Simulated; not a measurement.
# CaZrS3 (Pnma): band gap by G0W0 on HSE06, part 2 of 2

Aim: the quasiparticle gap of CaZrS3 (Pnma), starting from HSE06.

HSE06, then G0W0 on it, plane waves, PAW. Known limits of the many-body steps: finite bands, screening cutoff and k mesh; no spin-orbit coupling in G0W0.

So far. Step 2 (HSE06 levels on the mesh and at listed points): Over mesh and listed points the gap is 2.016 eV, direct, at k = Γ.

In doubt: masses and optical values from hybrid runs of this build are listed as unsure (step 3), which bears on the screening that GW takes from such a start.

## Step 3: One-shot GW

G0W0 replaces the xc potential by a self-energy built once from the orbitals of the start. Levels are corrected in the window of bands that the input names, at points of the mesh.

This step: G0W0 on HSE06, plane waves, PAW.

Input file input.yaml:

```yaml
crystal:
  lattice:
    - [7.082334, 0.0, 0.0]
    - [0.0, 9.662054, 0.0]
    - [0.0, 0.0, 6.5877]
  atoms:
    - { symbol: Ca, position: [0.09278, 0.25, 0.033387] }
    - { symbol: Ca, position: [0.40722, 0.75, 0.533387] }
    - { symbol: Ca, position: [0.59278, 0.25, 0.466613] }
    - { symbol: Ca, position: [0.90722, 0.75, 0.966613] }
    - { symbol: Zr, position: [0.0, 0.0, 0.5] }
    - { symbol: Zr, position: [0.5, 0.0, 0.0] }
    - { symbol: Zr, position: [0.5, 0.5, 0.0] }
    - { symbol: Zr, position: [0.0, 0.5, 0.5] }
    - { symbol: S, position: [0.190566, 0.56411, 0.816615] }
    - { symbol: S, position: [0.309434, 0.43589, 0.316615] }
    - { symbol: S, position: [0.690566, 0.93589, 0.683385] }
    - { symbol: S, position: [0.809434, 0.06411, 0.183385] }
    - { symbol: S, position: [0.809434, 0.43589, 0.183385] }
    - { symbol: S, position: [0.690566, 0.56411, 0.683385] }
    - { symbol: S, position: [0.309434, 0.06411, 0.316615] }
    - { symbol: S, position: [0.190566, 0.93589, 0.816615] }
    - { symbol: S, position: [0.965508, 0.25, 0.625417] }
    - { symbol: S, position: [0.534492, 0.75, 0.125417] }
    - { symbol: S, position: [0.465508, 0.25, 0.874583] }
    - { symbol: S, position: [0.034492, 0.75, 0.374583] }
kpoints:
  mp_grid: { grid: [2, 2, 2] }
hamiltonian:
  xc: hse06
scf:
  occupations: { method: fixed }
gw:
  n_empty_bands: 406
  ecut_chi: 54
  qp_bands: [v4, c4]
  qp_kpoints: band_edges
  screening: { model: contour_deformation }
```

Run with:

```
$ dft run input.yaml --threads 24 --pin off --max-ram 82944MiB --backend cuda --events-out ev --progress --plain --runs-dir out --devices 1 --max-vram 78GiB
```

Numbers of over 12 decimals in the logs are rounded to 6 here.

The log of the run:

```text
GPUs: using 1 of 1 available (devices: 1).
[...]
Crystal: 20 atoms, lattice volume = 450.796 Å³
Basis set: ecut = 420 eV, 8793 PW (Γ)
Bands: 100, of which v1, the nominal top of the filled ones, is band 80 counted from 1 (79 counted from 0)
Symmetry: 8 space group operations
[...]
k-points: 8
[...]
SCF iter   1: F=—  HF=-34862.715386 eV  |F-HF|=—  |Δ(HF+E_count)|=         —  Δρ=1.60e-3  dr2=1.01e-2  ethr=1.77e-3  ⟨swp⟩=14.2  Hψ=4148  notcnv=0
[...]
SCF iter   2: F=—  HF=-34862.721043 eV  |F-HF|=—  |Δ(HF+E_count)|=   5.66e-3  Δρ=6.37e-4  dr2=1.22e-3  ethr=6.30e-6  ⟨swp⟩=7.6  Hψ=3059  notcnv=0  defer=1
[...]
SCF iter   4: F=-34862.722172 eV  HF=-34862.722193 eV  |F-HF|=2.17e-5  |Δ(HF+E_count)|=   2.74e-4  Δρ=1.40e-4  dr2=1.20e-4  ethr=3.22e-7  ⟨swp⟩=4.0  Hψ=2257  notcnv=0
SCF 1 stopped early in 4 iterations: F = -34862.722172 eV  dr2 = 1.20e-4
[...]
Frozen-core exchange: fock
[...]
hybrid outer 1: dexx = +8.606e-2 eV, tail = 1.04e-4 eV
[...]
SCF 3 converged in 4 iterations: F = -34883.455363 eV  dr2 = 2.19e-8
[...]
0    84      8.7781    -9.4725    -4.4274   -14.4131  0.7720     9.2961     9.2913  root
     1    77      5.7495   -17.4711     2.2415   -15.4567  0.7664     5.9757     5.9765  root
     1    78      5.7495   -17.4711     2.2415   -15.4567  0.7664     5.9757     5.9765  root
     1    79      5.7517   -17.5807     2.4367   -15.3454  0.7629     5.9523     5.9530  root
     1    80      5.7517   -17.5807     2.4367   -15.3454  0.7629     5.9523     5.9530  root
     1    81      9.2931    -9.0665    -4.3995   -13.9609  0.7717     9.7929     9.7881  root
     1    82      9.2931    -9.0665    -4.3995   -13.9609  0.7717     9.7929     9.7881  root
     1    83      9.3976   -10.0181    -4.1529   -14.7037  0.7684     9.9358     9.9302  root
     1    84      9.3976   -10.0181    -4.1529   -14.7037  0.7684     9.9358     9.9302  root
     2    77      5.9893   -18.0471     2.3337   -15.9610  0.7698     6.2359     6.2369  root
     2    78      5.9893   -18.0471     2.3337   -15.9610  0.7698     6.2359     6.2369  root
     2    79      6.0050   -17.8756     2.2862   -15.8231  0.7700     6.2379     6.2388  root
     2    80      6.0050   -17.8756     2.2862   -15.8231  0.7700     6.2379     6.2388  root
     2    81      8.6031    -9.3261    -4.3679   -14.2111  0.7743     9.1250     9.1201  root
     2    82      8.6031    -9.3261    -4.3679   -14.2111  0.7743     9.1250     9.1201  root
     2    83      9.1508    -9.7965    -4.1884   -14.5243  0.7720     9.6958     9.6903  root
     2    84      9.1508    -9.7965    -4.1884   -14.5243  0.7720     9.6958     9.6903  root
     3    77      5.8760   -17.7224     2.4069   -15.5413  0.7655     6.1010     6.1018  root
     3    78      5.8760   -17.7224     2.4069   -15.5413  0.7655     6.1010     6.1018  root
     3    79      6.0010   -17.5484     2.3585   -15.4196  0.7656     6.2298     6.2307  root
     3    80      6.0010   -17.5484     2.3585   -15.4196  0.7656     6.2298     6.2307  root
     3    81      9.4344    -9.2107    -4.4599   -14.1724  0.7684     9.9413     9.9361  root
     3    82      9.4344    -9.2107    -4.4599   -14.1724  0.7684     9.9413     9.9361  root
     3    83      9.4982    -9.2908    -4.4367   -14.2272  0.7683    10.0031     9.9979  root
     3    84      9.4982    -9.2908    -4.4367   -14.2272  0.7683    10.0031     9.9979  root
     4    77      5.7429   -17.6885     2.4655   -15.4359  0.7636     5.9551     5.9559  root
     4    78      5.7429   -17.6885     2.4655   -15.4359  0.7636     5.9551     5.9559  root
     4    79      5.8883   -17.6891     2.2116   -15.7292  0.7697     6.1391     6.1401  root
     4    80      5.8883   -17.6891     2.2116   -15.7292  0.7697     6.1391     6.1401  root
     4    81      9.3631   -10.1679    -4.0980   -14.8194  0.7688     9.9227     9.9167  root
     4    82      9.3631   -10.1679    -4.0980   -14.8194  0.7688     9.9227     9.9167  root
     4    83      9.4473    -9.9058    -4.4221   -14.8498  0.7645     9.9749     9.9692  root
     4    84      9.4473    -9.9058    -4.4221   -14.8498  0.7645     9.9749     9.9692  root
     5    77      5.8290   -17.8110     2.3793   -15.6675  0.7673     6.0640     6.0649  root
     5    78      5.8290   -17.8110     2.3793   -15.6675  0.7673     6.0640     6.0649  root
     5    79      6.1537   -17.9294     2.2946   -15.8839  0.7714     6.4018     6.4027  root
     5    80      6.1537   -17.9294     2.2946   -15.8839  0.7714     6.4018     6.4027  root
     5    81      8.5003    -9.5267    -4.1973   -14.2471  0.7770     9.0280     9.0234  root
     5    82      8.5003    -9.5267    -4.1973   -14.2471  0.7770     9.0280     9.0234  root
     5    83      9.0728   -10.1591    -4.1326   -14.8945  0.7747     9.6822     9.6755  root
[...]
6    81      9.5586    -9.4297    -4.4116   -14.3475  0.7683    10.0701    10.0648  root
     6    82      9.5586    -9.4297    -4.4116   -14.3475  0.7683    10.0701    10.0648  root
     6    83      9.5586    -9.4297    -4.4116   -14.3475  0.7683    10.0701    10.0648  root
     6    84      9.5586    -9.4297    -4.4116   -14.3475  0.7683    10.0701    10.0648  root
     7    77      5.7583   -17.4914     2.4016   -15.3118  0.7622     5.9795     5.9803  root
     7    78      5.7583   -17.4914     2.4016   -15.3118  0.7622     5.9795     5.9803  root
     7    79      5.7583   -17.4914     2.4016   -15.3118  0.7622     5.9795     5.9803  root
     7    80      5.7583   -17.4914     2.4016   -15.3118  0.7622     5.9795     5.9803  root
     7    81      9.0917    -9.7500    -4.1453   -14.4230  0.7725     9.6245     9.6193  root
     7    82      9.0917    -9.7500    -4.1453   -14.4230  0.7725     9.6245     9.6193  root
     7    83      9.0917    -9.7500    -4.1453   -14.4230  0.7725     9.6245     9.6193  root
     7    84      9.0917    -9.7500    -4.1453   -14.4230  0.7725     9.6245     9.6193  root
```

Run time: 32 s. Hardware: 1 × NVIDIA GB200 (shared by 2 runs) with 24 threads of Arm Neoverse V2, shared host; peak memory 3.1 GiB; 2.1 min of CPU time.

This step gave:

```yaml
bands_summed: 486
rpa_eps_infinity_on_this_mesh_eigenvalues: 6.908, 7.048, 7.892
plane_waves_in_the_screening_matrix: 393
q_points_in_the_mesh: 8
g0w0_gap_over_the_corrected_points: 2.272 eV
k_of_the_valence_top: 0, 0, 0
k_of_the_conduction_bottom: 0, 0, 0
starting_gap_on_the_mesh: 2.016 eV
z_at_the_valence_top: 0.7744
z_at_the_conduction_bottom: 0.7773
least_direct_g0w0_gap_over_the_corrected_points: 2.272 eV
```

Over all 8 irreducible mesh points the G0W0 gap is 2.272 eV, direct, at k = Γ. The HSE06 gap of this run on the mesh is 2.016 eV. The two states that bound the G0W0 gap lie that far apart at the start, so the correction of the gap is 2.272 − 2.016 = +0.256 eV.

Labels follow the order of the start: v1 is the top filled band, c1 the lowest empty one; levels that stay degenerate share a row, the window can cut a multiplet, doubted levels are not marked in this list, bands outside the window were not corrected, and the list may be a part of the corrected levels. The levels before and after the correction (eV, zero at the valence-band top of each column):

|  | conduction bottom | valence top |
| --- | --- | --- |
| HSE06 | 2.02 | 0.00 |
| G0W0 | 2.27 | 0.00 |

|  | level | occupation | energy (eV) |
| --- | --- | --- | --- |
| HSE06 | Γ v4 | 2 | -0.420 |
| HSE06 | Γ v3 | 2 | -0.185 |
| HSE06 | Γ v2 | 2 | -0.149 |
| HSE06 | Γ v1 | 2 | 0.000 |
| HSE06 | Γ c1 | 0 | 2.016 |
| HSE06 | Γ c2 | 0 | 2.081 |
| HSE06 | Γ c3 | 0 | 2.141 |
| HSE06 | Γ c4 | 0 | 2.352 |
| G0W0 | Γ v4 | 2 | -0.456 |
| G0W0 | Γ v3 | 2 | -0.198 |
| G0W0 | Γ v2 | 2 | -0.156 |
| G0W0 | Γ v1 | 2 | 0.000 |
| G0W0 | Γ c1 | 0 | 2.272 |
| G0W0 | Γ c2 | 0 | 2.337 |
| G0W0 | Γ c3 | 0 | 2.384 |
| G0W0 | Γ c4 | 0 | 2.598 |

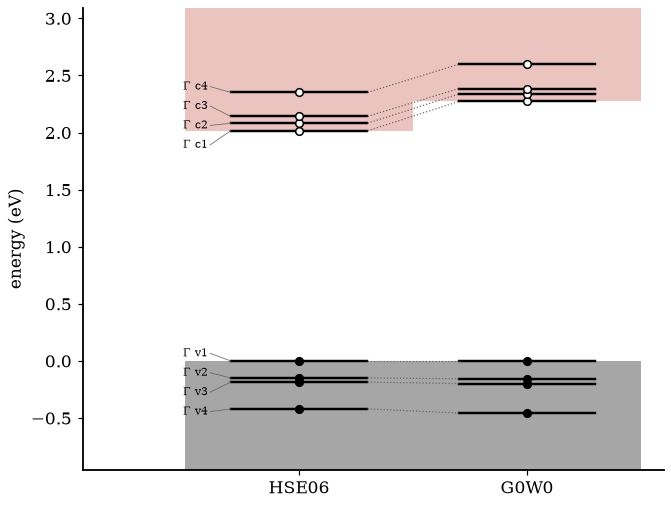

Levels before and after the correction. Shaded: valence and conduction bands. Filled marks are occupied levels, open marks empty ones.

The parts of the quasiparticle energy for the two states that bound the G0W0 gap, in eV on the run's own scale (QP = start + Σx + Σc − Vxc, with Σc at the quasiparticle energy):

| edge | k | band | start | Σx | Σc | Vxc | Z | QP |
| --- | --- | --- | --- | --- | --- | --- | --- | --- |
| valence top | Γ | 80 | 6.426 | −18.071 | 2.211 | −16.127 | 0.774 | 6.694 |
| conduction bottom | Γ | 81 | 8.442 | −9.526 | −4.146 | −14.195 | 0.777 | 8.966 |

For a hybrid start, Vxc holds its share of exact exchange.

## Step 4: The runs together

Each gap is the least one over the points named; times are wall times on shared hosts, not benchmarks. A G0W0 time includes the run's own self-consistent start. Runs with listed points see these and the mesh alone, so an edge that moves elsewhere is missed.

```csv
level,mesh,"files, cutoff","bands summed, screening",points,gap (eV),valence top,conduction bottom,least direct gap (eV),time
HSE06,2×2×2,"soft_2 PAW, 420 eV",-,mesh and listed points,2.016,Γ,Γ,2.016,11 s
G0W0@HSE06,2×2×2,"soft_2 PAW, 420 eV","486, 54 eV",all 8 irreducible mesh points,2.272,Γ,Γ,2.272,32 s
```

## Step 5: What came out

* HSE06 gap over mesh and listed points: 2.016 eV, direct, at k = Γ
* G0W0@HSE06 gap over all 8 irreducible mesh points: 2.272 eV, direct, at k = Γ
* GW settings: 2×2×2 mesh, 406 empty bands, screening to 54 eV
* known limits: finite bands, screening cutoff and k mesh; no spin-orbit coupling in G0W0

Over all 8 irreducible mesh points the G0W0 gap is 2.272 eV, direct, at k = Γ. The HSE06 gap of this run on the mesh is 2.016 eV. The two states that bound the G0W0 gap lie that far apart at the start, so the correction of the gap is 2.272 − 2.016 = +0.256 eV. The valence state moves by 6.694 − 6.426 = +0.268 eV and the conduction state by 8.966 − 8.442 = +0.524 eV, on the run's own scale; how far single levels stand from their limit in bands is not shown. Both edges that HSE06 shows over mesh and listed points lie at k points where levels were corrected. Levels at other points were not corrected, so a lower G0W0 gap elsewhere in the zone is not ruled out. No second run with other bands and screening cutoff is shown, so the distance to the basis limit is not known. On another start, G0W0@LDA runs of this series (2×2×2 mesh, soft_2 PAW; not shown as steps) give 2.073 eV with 223 bands and 27 eV, 1.955 eV with 486 bands and 54 eV and 2.002 eV with 953 bands and 90 eV. G0W0 on other starts in this series, not shown as steps and not all at these settings: 1.955 eV on LDA (2×2×2, soft_2 PAW, 486 bands, 54 eV) and 2.481 eV on PBE0 (2×2×2, soft_2 PAW, 486 bands, 54 eV). Two runs of this series at another level, not shown as steps, test spin-orbit coupling. LDA+SOC against LDA: 1.108 − 1.126 = −0.018 eV, with the same mesh, set of files (read in its fully relativistic form for the spin-orbit run) and cutoff, and both edges at the same k points. The spin-orbit run sees mesh and listed points alone, so its gap is an upper bound: the coupling can move an edge off these points, and the change over the zone, its sign included where it is small, is not known. What spin-orbit coupling does to the G0W0 levels was not computed, so no sum with the G0W0 gap is formed. The G0W0 runs are scalar-relativistic. No pair of G0W0 runs that differ in the mesh alone is shown (2×2×2 is a supercell whose nearest images lie 13 Å apart), so the error from the mesh is not known here. G0W0 is shown with one set of atomic data (soft_2 PAW), so the error from the files is not known here.

[Paths, hosts, dates, memory and timing lines, banners, echoed tables and standing remarks are left out of the program output.]

[Logs are printed without paths, hosts, clocks, repeated set-up lines and the standing remarks that a program may print on its own settings, such as how far it seeks lower states.]

[Runs of the session that timed out or met a known fault of the program may be left out.]

[Cells called generated may have been cut or substituted from an entry of the Crystallography Open Database or the Materials Project.]

[Hosts, paths, dates, database ids (printed as entryN), source tags and the programs' standing remarks are cut or masked in the printed files.]

[Where an RPA ε∞ is given, it is that of the G0W0 mesh and is not shown converged in it. Names of k-points follow the symmetry that the program found, which can be lower than the space group named. Band edges on a path are those of the sampled points; other points can move an edge, and change direct to indirect where valleys lie close.]

[Hybrid gaps are those of their k-mesh and are not shown converged in it.]
